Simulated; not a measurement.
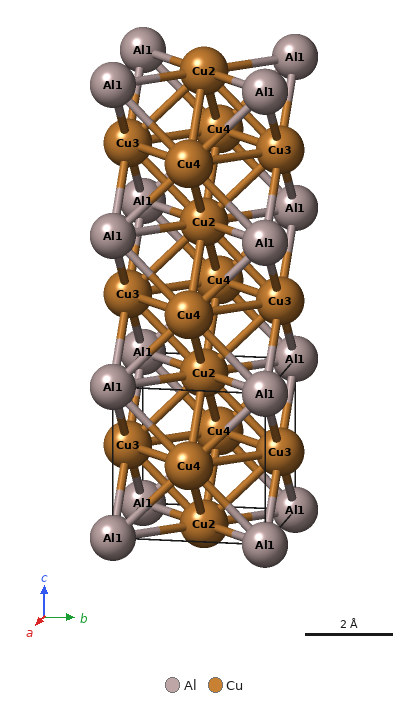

Fig. 1: The input geometry (ball-and-stick view of the cell of the calculation, repeated 1 × 1 × 3, seen slightly off an axis; atoms are numbered from 1 in the order of the input). Near neighbours in the crystal (not all of them lie inside the picture): Al has 12 Cu at 2.54 Å; Cu has 4 Al at 2.54 Å and 8 Cu at 2.54 Å.

## Run report: AlCu$_{3}$, single-point calculation

- system: AlCu$_{3}$ (Pm-3m, 4 atoms in the cell)
- method: DFT LDA, scalar-relativistic, plane waves, PAW, no spin polarisation

The structure derives from a Materials Project entry. It belongs to a series of runs on one base structure; here: states by energy: transport at constant relaxation time. Figures and captions count atoms from 1; the log counts them from 0 in places.

**Input file**
```yaml
crystal:
  lattice:
    - [3.5895784874, 0.0, 0.0]
    - [0.0, 3.5895784874, 0.0]
    - [0.0, 0.0, 3.5895784874]
  atoms:
    - { symbol: Al, position: [0.0, 0.0, 0.0] }
    - { symbol: Cu, position: [0.5, 0.5, 0.0] }
    - { symbol: Cu, position: [0.5, 0.0, 0.5] }
    - { symbol: Cu, position: [0.0, 0.5, 0.5] }
basis:
  ecutwfc: 420
kpoints:
  mp_grid: { grid: [12, 12, 12] }
hamiltonian:
  xc: lda
scf:
  occupations: { method: fermi_dirac, width: 0.15 }
output:
  eigenvalues: true
  states_by_energy: {}
checkpoint:
  read: start.run
  write: ck
  compress: false
  write_wavefunctions: false
  write_every: 100000
```

Command:
```bash
dft run input.yaml --threads 1 --pin off --max-ram 3072MiB --backend cpu --events-out ev --progress --plain --runs-dir out
```

**What the program printed**
```
Engine: dft, x86_64-unknown-linux-gnu
Pseudopotentials: kind: paw
Pseudopotential: Al, paw, valence charge 3, recommended cutoff 420 eV (normal), Al.paw
Pseudopotential: Cu, paw, valence charge 19, recommended cutoff 420 eV (normal), Cu.paw
Functional definition: SPW92
  exchange = slater_x
  correlation = pw_c
Crystal: 4 atoms, lattice volume = 46.252 Å³
Basis set: ecut = 420 eV, 895 PW (Γ)
Bands: 36, of which v1, the nominal top of the filled ones, is band 30 counted from 1 (29 counted from 0)
Symmetry: 48 space group operations
Space group: Pm-3m (ITA 221), of the structure as read, at distance tolerance 3.6e-5 Å
k-points: 84 of 1728
Non-local potential: Al, projectors of the file, l = 0: 2, l = 1: 2, l = 2: 1
Non-local potential: Cu, projectors of the file, l = 0: 3, l = 1: 2, l = 2: 3, l = 3: 1
PAW form: soft (Blöchl's): semilocal exchange-correlation on the pseudo side does not see the compensation charge
PAW frozen core: Al, regenerated for the run's functional, and the local potential with it (the file was generated under x = pbe(κ = 0.804, μ = 0.2195149727645171), c = pbe(β = 0.06672455060314922))
PAW frozen core: Cu, regenerated for the run's functional, and the local potential with it (the file was generated under x = pbe(κ = 0.804, μ = 0.2195149727645171), c = pbe(β = 0.06672455060314922))
PAW one-centre angular grid: Al, 110 points (default); XC on 64 Gauss nodes
PAW one-centre angular grid: Cu, 590 points (default); XC on 64 Gauss nodes
Initial density: read from a saved state, or passed on in memory by an earlier SCF of this step, an earlier step, the calling program or the single point that the run made first
Initial wavefunctions: pseudopotential atomic-orbital guess
Functional: x = slater, c = lda
iter 1 solved again at ethr=4.23e-9 eV; its pass at ethr=3.10e-3 eV (dr2=2.54e-6 eV) is discarded
SCF iter   1: F=—  HF=-20180.877518 eV  |F-HF|=—  |Δ(HF+E_count)|=         —  Δρ=1.68e-7  dr2=5.22e-12  ethr=4.23e-9  ⟨swp⟩=3.7  Hψ=19502  notcnv=0
eigensolver tolerance schedule: the retry pair's looser diagonalisation over-reported the residual by 486230.46 of it (diagonalisation noise at 1.97 of the residual, at the tolerance the schedule requests for it); recorded, not acted on — ethr = c·dr2/N_el stays at c = 1.0e-1
preconditioner: auto → Kerker (q_TF=auto, 2.849 Å⁻¹)  [metal: Δε(μ)=0.051 eV  Ē_g=9.270 eV  σ=0.150 eV  W_gap=0.09  n_scr=18 (ndim 8)  ℏωp=32.8 eV  f_vac=0.001  D(μ)=1.12/eV (n_scr^D=6)]
iter 2 did not close the SCF: its close was put off for the readings that it lacked (scf_convergence_deferred on its scf_iter line)
SCF iter   2: F=-20180.877518 eV  HF=-20180.877518 eV  |F-HF|=3.64e-12  |Δ(HF+E_count)|=   1.04e-9  Δρ=1.61e-7  dr2=5.59e-12  ethr=1.00e-12  ⟨swp⟩=2.6  Hψ=6062  notcnv=0
iter 3 did not close the SCF: its close was put off for the readings that it lacked (scf_convergence_deferred on its scf_iter line)
SCF iter   3: F=-20180.877518 eV  HF=-20180.877518 eV  |F-HF|=1.09e-11  |Δ(HF+E_count)|=  7.28e-12  Δρ=7.41e-8  dr2=1.08e-12  ethr=1.00e-12  ⟨swp⟩=1.0  Hψ=3024  notcnv=0
iter 4 did not close the SCF: its close was put off for the readings that it lacked (scf_convergence_deferred on its scf_iter line)
SCF iter   4: F=-20180.877518 eV  HF=-20180.877518 eV  |F-HF|=7.28e-12  |Δ(HF+E_count)|=  3.64e-12  Δρ=3.89e-8  dr2=2.79e-13  ethr=1.00e-12  ⟨swp⟩=1.0  Hψ=3024  notcnv=0
iter 5 did not close the SCF: its close was put off for the readings that it lacked (scf_convergence_deferred on its scf_iter line)
SCF iter   5: F=-20180.877518 eV  HF=-20180.877518 eV  |F-HF|=3.64e-12  |Δ(HF+E_count)|=  7.28e-12  Δρ=2.60e-8  dr2=1.24e-13  ethr=1.00e-12  ⟨swp⟩=1.0  Hψ=3024  notcnv=0
SCF iter   6: F=-20180.877518 eV  HF=-20180.877518 eV  |F-HF|=7.28e-12  |Δ(HF+E_count)|=  3.64e-12  Δρ=1.79e-8  dr2=5.99e-14  ethr=1.00e-12  ⟨swp⟩=1.0  Hψ=6411  notcnv=0
SCF 1 converged in 6 iterations: F = -20180.877518 eV  dr2 = 5.99e-14
  greatest PAW one-centre occupation: 1.000 electrons in one spin orbital (limit 2), on the Cu atom at site 2 (counted from 0), in its partial waves of l = 0
NSCF: frozen V_eff on 8 k-points
SCF converged after 6 iterations
Free energy (F): -20180.877518 eV
Harris-Foulkes:  -20180.877518 eV  (|F-HF|=7.28e-12)
Internal energy: -20180.793612 eV  (E = F + TS)
E sigma→0 (E₀):  -20180.835565 eV
Entropy (-TS):   -0.083906 eV (-20.976 meV/atom)
Fermi energy:    15.901299 eV
--- Per-component energies (eV) ---
  E_band       = -1125.743672
  E_kinetic    = 929.778275
  E_local      = -13740.776611  (includes V_loc(G=0)·N_el)
  E_nonlocal   = 1187.394351
  E_hartree    = 6114.823119
  E_xc         = -310.859070
  E_vxc        = -381.486906  (∫ρ·V_xc dr)
  E_paw        = -5217.724789  (= ΣΔE_a)
  E_vpaw       = -1350.299725  (= ΣTr[D̂ρ^β])
  E_aug_tail   = 0.000676  (compensation charges beyond the density's cutoff)
  E_ewald      = -9144.834259
  E_core_change = 1.404697  (= ΣΔE_core)
  E_smearing   = -0.083906  (= −TS)
  E_closure    = -0.000000  (closes the sum)
  Σ components = -20180.877518   (vs F -20180.877518, Δ=0.00e0)
--- Band table (eV; the first three rows and the last of 84) ---
  k-point 0: bands = ["-96.5750", "-96.5593", "-96.5593", "-54.4342", "-54.4342", "-54.4342", "-54.4114", "-54.4114", "-54.4114", "-54.2833", "-54.2833", "-54.2833", "4.8631", "10.1848", "10.7898", "10.7898", "11.0624", "11.0624", "11.0624", "12.5673", "12.5673", "12.5673", "13.2650", "13.2650", "13.5130", "13.7630", "13.7630", "13.7630", "15.5272", "15.5272", "15.5272", "20.4155", "20.4155", "21.2344", "26.5881", "26.5881"]
  k-point 1: bands = ["-96.5748", "-96.5595", "-96.5593", "-54.4337", "-54.4337", "-54.4336", "-54.4116", "-54.4116", "-54.4114", "-54.2840", "-54.2836", "-54.2836", "4.9463", "10.2090", "10.7550", "10.8356", "11.0754", "11.0754", "11.0792", "12.5414", "12.5414", "12.5499", "13.2312", "13.2659", "13.4882", "13.6394", "13.6394", "13.7630", "15.0705", "15.7424", "15.7424", "20.4299", "20.7396", "21.5739", "26.1232", "26.1232"]
  k-point 2: bands = ["-96.5741", "-96.5602", "-96.5593", "-54.4322", "-54.4322", "-54.4317", "-54.4122", "-54.4122", "-54.4115", "-54.2862", "-54.2846", "-54.2846", "5.1947", "10.2434", "10.6522", "10.9674", "11.1131", "11.1131", "11.1274", "12.4689", "12.4689", "12.5002", "13.1259", "13.2657", "13.3837", "13.3837", "13.4168", "13.7632", "14.1621", "16.2725", "16.2725", "20.4733", "21.0021", "22.8589", "24.8609", "24.8609"]
  k-point 83: bands = ["-96.5645", "-96.5645", "-96.5645", "-54.4516", "-54.4516", "-54.4516", "-54.3834", "-54.3834", "-54.3834", "-54.3632", "-54.2616", "-54.2616", "9.1593", "10.4821", "10.4821", "10.4821", "12.0426", "12.0426", "12.0426", "12.6829", "12.6829", "12.6829", "12.7970", "12.7970", "12.8079", "12.8079", "12.8079", "13.5805", "13.5805", "13.5805", "14.2938", "17.3861", "17.7148", "17.7148", "17.7148", "32.7007"]
```

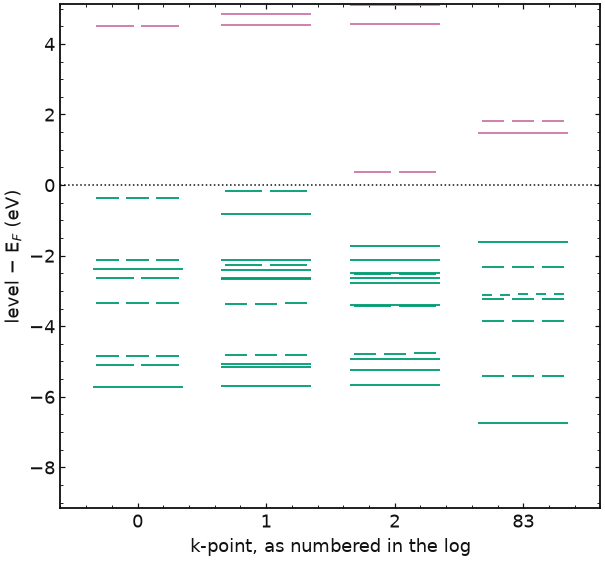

Fig. 2: Kohn–Sham levels near the Fermi level (dotted) at the few k-points that the log prints; levels within 0.02 eV of each other stand side by side. The system is metallic on the full mesh.

**Results in brief**

```json
{"quantity": "outcome", "value": "converged"}
{"quantity": "space group (tolerance 0.01 Å)", "value": "Pm-3m (221)"}
{"quantity": "electrons treated", "value": "60"}
{"quantity": "free energy", "value": "−20180.8775 eV"}
{"quantity": "Fermi energy", "value": "15.901 eV"}
{"quantity": "gap on the k-point mesh", "value": "none (metallic)"}
{"quantity": "hardware", "value": "1 thread of AMD EPYC (Zen 3), 189 GiB of memory available, shared host"}
{"quantity": "wall time", "value": "5.4 min"}
{"quantity": "peak memory", "value": "0.98 GiB"}
```

Results for this metal are sensitive to the k-point mesh.
